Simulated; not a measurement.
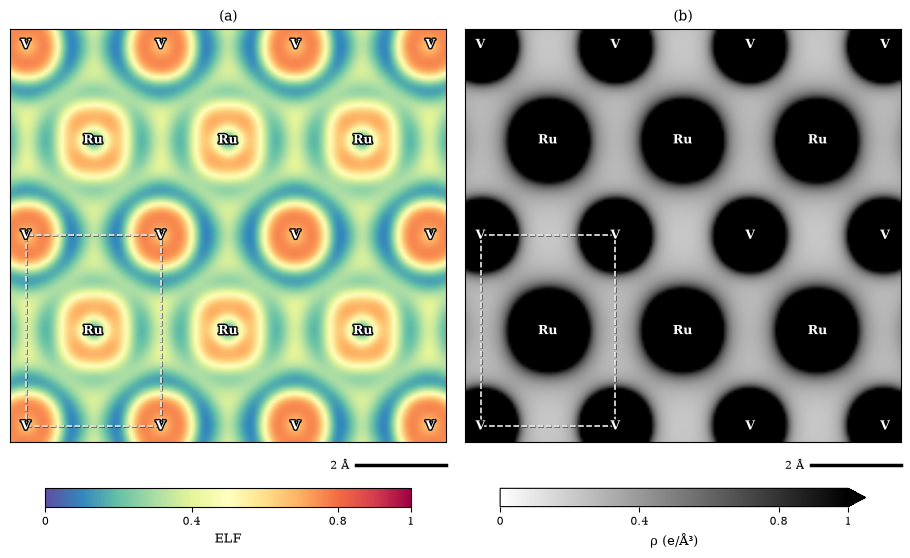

Figure. VRu. (a) ELF; (b) valence pseudo-density on the (011) plane of the conventional cell.

Space group Pm-3m; computed pressure about −11 GPa in this cell; computed without spin polarisation.

Level of theory: DFT, LDA, PAW with the program's default frozen-core files, scalar-relativistic.

The density is the valence pseudo-density of a PAW calculation; it isn't the true density close to the nuclei.

```xyz
2
Lattice="2.9900 0.0000 0.0000 0.0000 2.9900 0.0000 0.0000 0.0000 2.9900" Properties=species:S:1:pos:R:3 pbc="T T T"
V     1.4950    1.4950    1.4950
Ru    0.0000    0.0000    0.0000
```

What does the map show?

Answer.
- The plane passes through V and Ru nuclei.
- V–Ru (2.59 Å): the density is about 0.39 e/Å³ at the midpoint; the ELF is about 0.30 at the midpoint (no shared electron pair shows on this line).
- Between the atoms the lowest density in this plane is 0.22 e/Å³.
- The features right at V and Ru lie inside the PAW spheres, where the map follows smoothed inner orbitals and isn't to be read closely.

Does the calculation make it a metal, or give it a gap?

Answer. It is gapless in this calculation (a metal or semimetal).

Run time: the run behind this (2 atoms in its input) took 1.9 s of wall time on one thread of Arm Neoverse V2, with a peak memory of 0.3 GiB. The command was `dft run input.yaml --threads 1 --pin off --max-ram 3072MiB --backend cpu --events-out ev --progress --plain --runs-dir out`. The host was shared, so the time is rough. The program was a development build.
